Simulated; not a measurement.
# Magnetic state of GdCoC2 from several starts, part 2 of 2

Aim: find out whether GdCoC2 carries moments, and which collinear order costs least.

Plane-wave spin-polarised DFT; first run at LDA with U = 3.6 eV on Gd f; each input names its own settings.

So far, largest site moment (μB): step 2 (run 1 (ferro ++)) 6.95; step 3 (start 2: antiferro q=(0,1/2,1/2) +−+−) 6.94.

## 4. Run 3 (antiferro q=(1/2,0,1/2) +−+−) (continued)

Level of this step: LDA with U = 3.6 eV on Gd f; plane-wave spin-polarised DFT, collinear, default PAW files, self-consistent single point.

Site moment by atom:

```csv
atom,site moment (μB)
Gd1,6.94
Gd2,-6.94
Co3,0.00
Co4,0.00
C5,0.00
C6,0.00
C7,0.00
C8,0.00
```

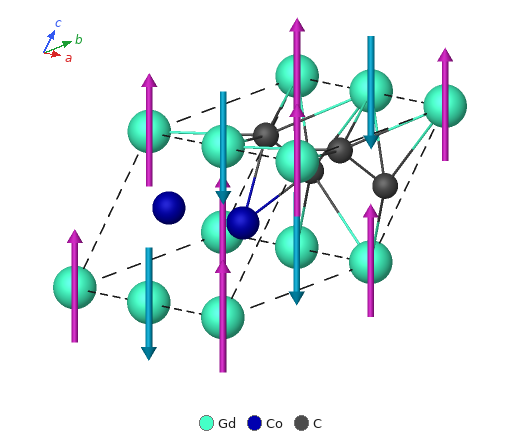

Site moment as arrows, the longest 6.94 μB. Up and down stand for the sign. Arrows give size and sign along the axis of quantisation, drawn up and down the page. The two directions have two colours. Bonds to atoms that aren't drawn are left out. Some periodic images of atoms are drawn too.

The run ends antiferromagnetic, with moments up to 6.94 μB; some typed moments fell under 0.15 μB, 0.499 meV an atom above the first run in free energy.

## 5. Start 4: antiferro q=(1/2,1/2,1/2) +−+−

This order needs a doubled cell of 8 atoms.

This run holds the same structure in another cell (b 3.747 → 5.226 Å, α 78.3 → 50.8°, γ 90.0 → 45.8°).

The input, input.yaml:

```yaml
crystal:
  lattice:
    - [7.28598516, 0.0, 0.0]
    - [3.64299258, 2.241891455, 3.00195004]
    - [3.64299258, -2.241891455, 3.00195004]
  atoms:
    - { symbol: Gd, position: [0.99611528, 0.00388472, 0.00388472], spin: 7.0 }
    - { symbol: Gd, position: [0.49611528, 0.00388472, 0.00388472], spin: -7.0 }
    - { symbol: Co, position: [0.86171588, 0.38828412, 0.38828412], spin: 2.0 }
    - { symbol: Co, position: [0.36171588, 0.38828412, 0.38828412], spin: -2.0 }
    - { symbol: C, position: [0.5535907, 0.84968538, 0.54313322] }
    - { symbol: C, position: [0.0535907, 0.84968538, 0.54313322] }
    - { symbol: C, position: [0.5535907, 0.54313322, 0.84968538] }
    - { symbol: C, position: [0.0535907, 0.54313322, 0.84968538] }
magnetization:
  spin_polarized: true
kpoints:
  mp_grid: { grid: [6, 12, 12] }
hamiltonian:
  xc: lda
  hubbard: { sites: [{ species: Gd, l: f, u_eff: 3.6 }] }
scf:
  occupations: { method: fermi_dirac, width: 0.1 }
  lower_state_search: "off"
checkpoint:
  write: ground.run
  compress: false
  write_wavefunctions: false
  write_every: 100000
```

Command:

```
$ dft run input.yaml --threads 2 --pin off --max-ram 5120MiB --backend cpu --events-out ev --progress --plain --runs-dir out
```

Numbers of over 12 decimals in the logs are rounded to 6 here.

The program printed:

```text
[...]
Crystal: 8 atoms, lattice volume = 98.070 Å³
Basis set: ecut = 420 eV, 1949 PW (Γ)
Bands: 63, of which v1, the nominal top of the filled ones, is band 43 counted from 1 (42 counted from 0)
Symmetry: 2 space group operations
[...]
k-points: 242 of 864 (time reversal used)
[...]
Starting moments: Σ|m| = 18 μB on 4 of 8 sites
[...]
Free energy (F): -29354.079950 eV
[...]
Internal energy: -29353.973818 eV  (E = F + TS)
E sigma→0 (E₀):  -29354.026884 eV
Entropy (-TS):   -0.106132 eV (-13.266 meV/atom)
Fermi energy:    15.085463 eV
[...]
Occupation matrices written to <dir>
[key lines of the parts left out:]
SCF converged after 19 iterations
Magnetization: 0.0000 μB (43.0000 up, 43.0000 down)
```

Wall time 2.5 min (2 threads of Arm Neoverse V2, shared host); peak memory 2.2 GiB; 4.9 min of CPU time.

The run ends antiferromagnetic, with moments up to 6.94 μB; some typed moments fell under 0.15 μB, 0.708 meV an atom above the first run in free energy.

## 6. Run 5 (antiferro q=(1/2,0,0) +−+−)

The cell is doubled to 8 atoms to hold this order.

This run holds the same structure in another cell (b 5.226 → 3.747 Å, c 5.226 → 3.747 Å, α 50.8 → 73.5°, β 45.8 → 90.0°, γ 45.8 → 90.0°).

input.yaml, the sections that differ from step 5:

```yaml
crystal:
  lattice:
    - [7.28598516, 0.0, 0.0]
    - [0.0, 2.241891455, 3.00195004]
    - [0.0, -2.241891455, 3.00195004]
  atoms:
    - { symbol: Gd, position: [0.0, 0.00388472, 0.00388472], spin: 7.0 }
    - { symbol: Gd, position: [0.5, 0.00388472, 0.00388472], spin: -7.0 }
    - { symbol: Co, position: [0.25, 0.38828412, 0.38828412], spin: 2.0 }
    - { symbol: Co, position: [0.75, 0.38828412, 0.38828412], spin: -2.0 }
    - { symbol: C, position: [0.25, 0.84968538, 0.54313322] }
    - { symbol: C, position: [0.75, 0.84968538, 0.54313322] }
    - { symbol: C, position: [0.25, 0.54313322, 0.84968538] }
    - { symbol: C, position: [0.75, 0.54313322, 0.84968538] }
# magnetization, kpoints, hamiltonian, scf, checkpoint: as in step 5
```

The program printed:

```text
[...]
Crystal: 8 atoms, lattice volume = 98.070 Å³
Basis set: ecut = 420 eV, 1949 PW (Γ)
Bands: 63, of which v1, the nominal top of the filled ones, is band 43 counted from 1 (42 counted from 0)
Symmetry: 2 space group operations
[...]
k-points: 242 of 864 (time reversal used)
[...]
Starting moments: Σ|m| = 18 μB on 4 of 8 sites
[...]
Free energy (F): -29354.079413 eV
[...]
Internal energy: -29353.972381 eV  (E = F + TS)
E sigma→0 (E₀):  -29354.025897 eV
Entropy (-TS):   -0.107032 eV (-13.379 meV/atom)
Fermi energy:    15.086727 eV
[...]
Occupation matrices written to <dir>
[key lines of the parts left out:]
SCF converged after 18 iterations
Magnetization: 0.0000 μB (43.0000 up, 43.0000 down)
```

It took 2.4 min on 2 threads; peak memory 2.2 GiB; 4.8 min of CPU time.

The run ends antiferromagnetic, with moments up to 6.94 μB; some typed moments fell under 0.15 μB, 0.775 meV an atom above the first run in free energy.

## 7. The states side by side

Lowest of the starts tried; no proof of the ground state; magnetic atoms are those with over 0.25 μB in the lowest state with moments; «order kept» is no where a typed moment turned over or fell under 0.15 μB. Ranking, by row:

```csv
typed order,final state,order kept,energy over the lowest (meV an atom),energy (meV a magnetic atom),largest moment (μB),net moment (μB a cell),atoms
ferro ++,ferromagnetic,no,0,0,6.948,7.011,4
"antiferro q=(0,1/2,1/2) +-+-",antiferromagnetic,no,0.456,1.826,6.943,0,8
"antiferro q=(1/2,0,1/2) +-+-",antiferromagnetic,no,0.499,1.995,6.943,0,8
"antiferro q=(1/2,1/2,1/2) +-+-",antiferromagnetic,no,0.708,2.833,6.94,0,8
"antiferro q=(1/2,0,0) +-+-",antiferromagnetic,no,0.775,3.101,6.941,0,8
```

## 8. Outcome

```json
{
 "lowest state found": "ferromagnetic (typed ferro ++)",
 "largest site moment in that state": "6.95 μB",
 "net moment a cell in that state": "7.01 μB",
 "next state": "antiferromagnetic, 1.83 meV a magnetic atom higher"
}
```

What this shows: Of the runs that finished, the ferromagnetic state from the start «ferro ++» lies lowest, with moments up to 6.95 μB, 1.8 meV a magnetic atom below the next, an antiferromagnetic state. The two lowest states lie so close that the mesh, the functional or spin–orbit coupling could swap them.

To bear in mind: Only free energies at a smearing of 0.1 eV are compared; with states at the Fermi level the differences shift at zero width. Only 5 distinct end states were reached, which is no proof of the ground state: further patterns and wavevectors are not in the ranking. The cell is a computed entry of a database, at its computed volume; whether it is the phase that this substance takes at low temperature was not checked, so the results belong to this structure alone. The program's own search for lower states was off in the run that this rests on. The 4f shell is half filled, so it carries no orbital moment to first order.

[Logs and program files are shortened in this print: banners, set-up blocks, solver, clock and traceback lines can be left out without a mark of their own.]

[Logs are printed without paths, hosts, clocks, repeated set-up lines and the standing remarks that a program may print on its own settings, such as how far it seeks lower states.]

[Hosts, paths, dates, database ids (printed as entryN), source tags and the programs' standing remarks are cut or masked in the printed files.]

[Where a cell is said to come from a database of computed structures, the database is the Materials Project.]
